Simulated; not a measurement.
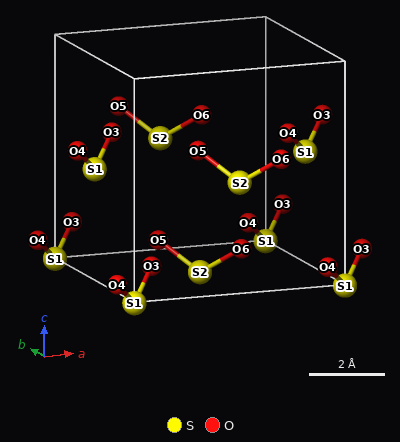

Fig. 1: The structure as given in the input (ball-and-stick view of the cell 2 times as large as that of the calculation, set on its symmetry axes, seen slightly off an axis; atoms are numbered from 1 in the order of the input). An atom can appear more than once, as a periodic image.

**Single-point calculation, with input and output: SO2**

The run: single-point calculation of SO2 (Aea2, 6 atoms in the cell). Method and program: DFT, PBE, plane waves, PAW, no spin polarisation.

The structure derives from an entry of the Crystallography Open Database. Figures and captions count atoms from 1; the log counts them from 0 in places.

## The input
```yaml
crystal:
  lattice:
    - [6.074578554245, 3.603460132998e-32, 3.600448377088e-18]
    - [1.820984599334e-18, 2.9594319538, 3.07864051969]
    - [1.820984599334e-18, -2.9594319538, 3.07864051969]
  atoms:
    - { symbol: S, position: [-5.307457956472e-19, -0.003998950735039, -0.003998950735039] }
    - { symbol: S, position: [0.5, 0.496001049265, 0.496001049265] }
    - { symbol: O, position: [0.1391230716637, 0.2734141076573, 0.9665848430777] }
    - { symbol: O, position: [0.8608769283363, 0.9665848430777, 0.2734141076573] }
    - { symbol: O, position: [0.3608769283363, 0.7734141076573, 0.4665848430777] }
    - { symbol: O, position: [0.6391230716637, 0.4665848430777, 0.7734141076573] }
basis:
  ecutwfc: 420
  ecutrho_ratio: 4
kpoints:
  mp_grid: { grid: [6, 9, 9], shift: [0.5, 0.5, 0.5] }
hamiltonian:
  xc: pbe
scf:
  occupations: { method: methfessel_paxton, width: 0.05 }
output:
  forces: true
  stress: true
  write_density: true
  write_potential: true
  elf: true
  volumetric_format: npy
```

Machine: 4 threads of Arm Neoverse V1, 24 GiB of memory available, shared host.

Launched with:
```bash
dft run input.yaml --threads 4 --pin off --max-ram 8192MiB --backend cpu --events-out ev --progress --plain --runs-dir out
```

## The program's output
```
Engine: dft, aarch64-unknown-linux-gnu
Pseudopotentials: kind: paw
Pseudopotential: S, paw, valence charge 6, recommended cutoff 420 eV (normal), S.paw
Pseudopotential: O, paw, valence charge 6, recommended cutoff 420 eV (normal), O.paw
Functional definition: PBE
  parameter kappa = 0.804
  parameter beta = 0.06672455060314922
  exchange = pbe_x(kappa = kappa, mu = beta*pi^2/3)
  correlation = pbe_c(beta = beta)
Crystal: 6 atoms, lattice volume = 110.691 Å³
Basis set: ecut = 420 eV, 2163 PW (Γ), exchange–correlation on 90×60×60 points (8 copies of the dense FFT grid, shifted against one another)
Bands: 24, of which v1, the nominal top of the filled ones, is band 18 counted from 1 (17 counted from 0)
Symmetry: 4 space group operations
Space group: Aea2 (ITA 41), of the structure as read, at distance tolerance 4.8e-5 Å
k-points: 75 of 486 (time reversal used)
Non-local potential: S, projectors of the file, l = 0: 2, l = 1: 2, l = 2: 2
Non-local potential: O, projectors of the file, l = 0: 2, l = 1: 2, l = 2: 1
PAW form: soft (Blöchl's): semilocal exchange-correlation on the pseudo side does not see the compensation charge
PAW one-centre angular grid: S, 110 points (default); XC on 64 Gauss nodes
PAW one-centre angular grid: O, 110 points (default); XC on 64 Gauss nodes
Initial density: superposition of atomic densities (neutral atoms: chi_scale 0, normalization atom), corrected by the library's trained network
Initial wavefunctions: pseudopotential atomic-orbital guess
Functional: x = pbe(κ = 0.804, μ = 0.2195149727645171), c = pbe(β = 0.06672455060314922)
SCF iter   1: F=—  HF=-4070.103130 eV  |F-HF|=—  |Δ(HF+E_count)|=         —  Δρ=5.24e-3  dr2=1.77e-2  ethr=1.77e-3  ⟨swp⟩=6.4  Hψ=10239  notcnv=0
preconditioner: auto → Resta (q_TF=auto, 2.263 Å⁻¹)  ε∞=3.4  [insulator: Δε(μ)=2.645 eV  Ē_g=13.691 eV  σ=0.050 eV  W_gap=1.00  n_scr=20 (ndim 8)  ℏωp=21.2 eV  f_vac=0.142  D(μ)=-0.00/eV (n_scr^D=0)  ε∞_Penn≈3.4]
SCF iter   2: F=—  HF=-4070.096428 eV  |F-HF|=—  |Δ(HF+E_count)|=   6.70e-3  S|Δr|=    0.00e0  Δρ=2.88e-3  dr2=4.52e-3  ethr=4.92e-5  ⟨swp⟩=2.0  Hψ=3503  notcnv=0  defer=97
SCF iter   3: F=—  HF=-4070.097432 eV  |F-HF|=—  |Δ(HF+E_count)|=   1.00e-3  S|Δr|=    0.00e0  Δρ=1.21e-3  dr2=9.41e-4  ethr=1.26e-5  ⟨swp⟩=2.2  Hψ=2635  notcnv=0  defer=97
SCF iter   4: F=—  HF=-4070.098051 eV  |F-HF|=—  |Δ(HF+E_count)|=   6.19e-4  S|Δr|=    0.00e0  Δρ=2.55e-4  dr2=4.49e-5  ethr=2.61e-6  ⟨swp⟩=2.1  Hψ=2769  notcnv=0  defer=97
SCF iter   5: F=—  HF=-4070.098048 eV  |F-HF|=—  |Δ(HF+E_count)|=   3.48e-6  S|Δr|=    0.00e0  Δρ=8.51e-5  dr2=6.32e-6  ethr=1.25e-7  ⟨swp⟩=2.0  Hψ=2714  notcnv=0  defer=97
SCF iter   6: F=—  HF=-4070.098049 eV  |F-HF|=—  |Δ(HF+E_count)|=   8.50e-7  S|Δr|=    0.00e0  Δρ=1.95e-5  dr2=3.76e-7  ethr=1.76e-8  ⟨swp⟩=2.0  Hψ=2647  notcnv=0  defer=97
SCF iter   7: F=-4070.098049 eV  HF=-4070.098049 eV  |F-HF|=1.05e-8  |Δ(HF+E_count)|=   2.26e-7  S|Δr|=    0.00e0  Δρ=2.82e-6  dr2=9.22e-9  ethr=2.78e-10  ⟨swp⟩=13.0  Hψ=13634  notcnv=0
SCF 1 converged in 7 iterations: F = -4070.098049 eV  dr2 = 9.22e-9
  greatest PAW one-centre occupation: 0.884 electrons in one spin orbital (limit 2), on the O atom at site 2 (counted from 0), in its partial waves of l = 0
SCF converged after 7 iterations
Stability not checked: this state was not tested for a lower state beside it, because cold or Methfessel-Paxton smearing, or corrected tetrahedra, fill the levels in a way that the test cannot read (fill_not_monotonic; see scf.lower_state_search)
Free energy (F): -4070.098049 eV
Harris-Foulkes:  -4070.098049 eV  (|F-HF|=1.05e-8)
Internal energy: -4070.098049 eV  (E = F + TS)
E sigma→0 (E₀):  -4070.098049 eV
Fermi energy:    1.319939 eV
Step filling:    the computed levels leave a gap of 2.6510 eV = 53.0 smearing widths at the electron count; against every level under it full and every level over it empty, smearing changes F+E_penalty+E_count by +1.02e-306 meV and its σ→0 estimate by -3.59e-304 meV
--- Per-component energies (eV) ---
  E_band       = -263.608189
  E_kinetic    = 913.673559
  E_local      = -2433.553502  (includes V_loc(G=0)·N_el)
  E_nonlocal   = 250.413161
  E_hartree    = 851.884879
  E_xc         = -484.241615
  E_vxc        = -544.399225  (∫ρ·V_xc dr)
  E_paw        = -1833.053095  (= ΣΔE_a)
  E_vpaw       = -153.521616  (= ΣTr[D̂ρ^β])
  E_aug_tail   = 0.009585  (compensation charges beyond the density's cutoff)
  E_ewald      = -1335.231022
  E_smearing   = 0.000000  (= −TS)
  E_closure    = -0.000000  (closes the sum)
  Σ components = -4070.098049   (vs F -4070.098049, Δ=0.00e0)
--- Forces (eV/Å), atoms counted from 1 ---
  atom   1  S     -0.00000000     0.00000000    -0.00602253
  atom   2  S     -0.00000000    -0.00000000    -0.00602253
  atom   3  O      0.00275347     0.00352742     0.00301183
  atom   4  O     -0.00275347    -0.00352742     0.00301183
  atom   5  O     -0.00275347     0.00352742     0.00301183
  atom   6  O      0.00275347    -0.00352742     0.00301183
  max |Σ_I F_I| component: 2.27e-6 eV/Å
--- Stress (GPa, compression-positive) ---
        1.180940       0.000000      -0.000000
        0.000000       1.125929      -0.000000
       -0.000000      -0.000000       1.235780
  P = ⅓ Tr σ = 1.1809 GPa (11.809 kbar)
--- Band table (eV; the first three rows and the last of 75) ---
  k-point 0: bands = ["-21.2972", "-21.1122", "-18.7592", "-18.7011", "-8.5192", "-8.0478", "-5.2072", "-5.0054", "-4.6652", "-4.4646", "-4.2776", "-4.1699", "-2.2803", "-1.5673", "-1.3283", "-1.0959", "-1.0143", "-0.6309", "2.6603", "2.9964", "7.0046", "8.0197", "8.7379", "9.4584"]
  k-point 1: bands = ["-21.2820", "-21.1145", "-18.7567", "-18.7099", "-8.5471", "-8.1488", "-5.1954", "-5.0004", "-4.6920", "-4.5083", "-4.2718", "-4.1260", "-2.2021", "-1.5703", "-1.3077", "-1.1271", "-0.8902", "-0.6124", "2.7589", "3.0086", "6.9704", "8.0630", "8.6634", "9.2828"]
  k-point 2: bands = ["-21.2534", "-21.1234", "-18.7529", "-18.7233", "-8.5821", "-8.3046", "-5.1599", "-4.9856", "-4.7551", "-4.5922", "-4.2178", "-4.0760", "-2.0835", "-1.6033", "-1.2935", "-1.1600", "-0.7215", "-0.5649", "2.9180", "3.0543", "7.0168", "8.0947", "8.4506", "8.9710"]
  k-point 74: bands = ["-21.1567", "-21.1368", "-18.7664", "-18.7486", "-8.7882", "-8.7668", "-5.1949", "-5.0786", "-4.6934", "-4.4845", "-4.2603", "-4.2055", "-1.9445", "-1.7153", "-1.1545", "-1.0808", "-0.1389", "-0.0938", "3.3945", "3.4443", "7.0181", "7.6875", "7.9124", "8.2330"]
```

## File v_z.tsv
```
# z_ang	v_es[eV]	v_tot[eV]
# format = dft-planar-average/11
# xc	pbe
# density_cutoff_ev	1680
# datasets	S=:simpson_from_first_knot:soft	O=:simpson_from_first_knot:soft
# lattice	6.074578554	0.000000000	0.000000000
# lattice	0.000000000	2.959431954	3.078640520
# lattice	0.000000000	-2.959431954	3.078640520
# sites	6
# site	16	-0.000000000	0.000000000	-0.024622664
# site	16	3.037289277	0.000000000	3.054017856
# site	8	0.845114028	-2.051391624	3.817511014
# site	8	5.229464527	2.051391624	3.817511014
# site	8	2.192175250	0.908040330	3.817511014
# site	8	3.882403305	-0.908040330	3.817511014
0.000000	1.379404e-1	-8.062968e0
0.142346	6.464851e-1	-7.214070e0
0.284693	1.435884e0	-6.044515e0
0.427039	2.511219e0	-4.651502e0
0.569386	3.365497e0	-3.705347e0
0.711732	3.680393e0	-3.435584e0
0.854079	3.707773e0	-3.560718e0
0.996425	3.492680e0	-4.003347e0
1.138772	3.219332e0	-4.565773e0
1.281118	2.873767e0	-5.223157e0
1.423465	2.152025e0	-6.228729e0
1.565811	1.243114e0	-7.311411e0
1.708158	5.840637e-1	-8.030348e0
1.850504	2.206953e-1	-8.350516e0
1.992851	1.639367e-2	-8.453983e0
2.135197	1.379404e-1	-8.062968e0
2.277543	6.464851e-1	-7.214070e0
2.419890	1.435884e0	-6.044515e0
2.562236	2.511219e0	-4.651502e0
2.704583	3.365497e0	-3.705347e0
2.846929	3.680393e0	-3.435584e0
2.989276	3.707773e0	-3.560718e0
3.131622	3.492680e0	-4.003347e0
3.273969	3.219332e0	-4.565773e0
3.416315	2.873767e0	-5.223157e0
3.558662	2.152025e0	-6.228729e0
3.701008	1.243114e0	-7.311411e0
3.843355	5.840637e-1	-8.030348e0
3.985701	2.206953e-1	-8.350516e0
4.128048	1.639367e-2	-8.453983e0
```

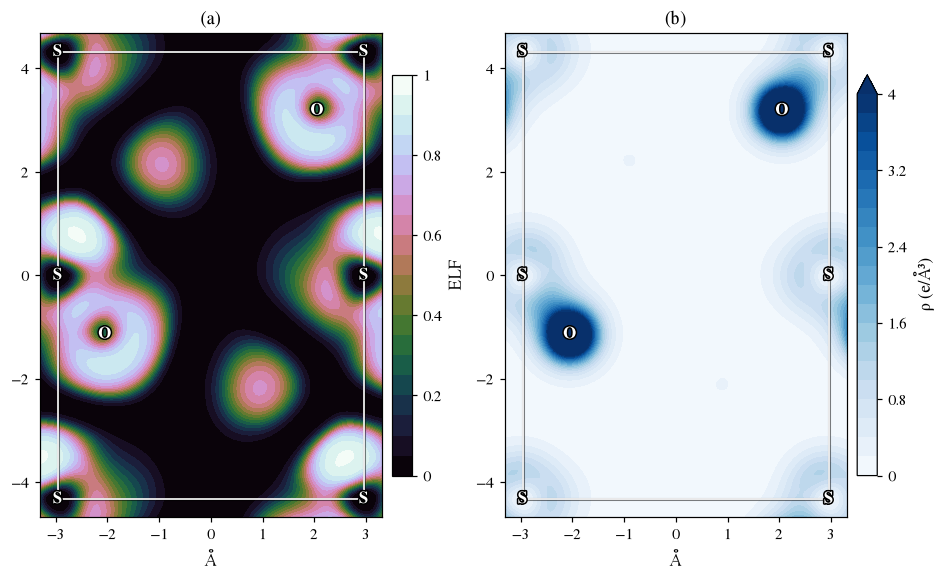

Fig. 2: (a) electron localisation function; (b) valence electron density on the (101) plane of the conventional cell. The section cuts through S and O sites. Away from the nuclei the density in this plane falls to 0.003 e/Å³ at its lowest. Core electrons are frozen (PAW), so the fields are smoothed inside the atomic spheres.

## Summary

```tsv
quantity	value
outcome	converged
space group (tolerance 0.01 Å)	Aea2 (41)
electrons treated	36
free energy	−4070.0980 eV
Fermi energy	1.320 eV
gap on the k-point mesh	2.65 eV
pressure	1.18 GPa
largest force (length of the vector)	0.006 eV/Å
wall time	7.4 s (CPU time 29 s)
peak memory	0.46 GiB
```

Settings chosen away from the usual ones: kpoints.mp_grid.grid = [6, 9, 9], kpoints.mp_grid.shift = [0.5, 0.5, 0.5], scf.occupations.method = "methfessel_paxton", scf.occupations.width = 0.05.
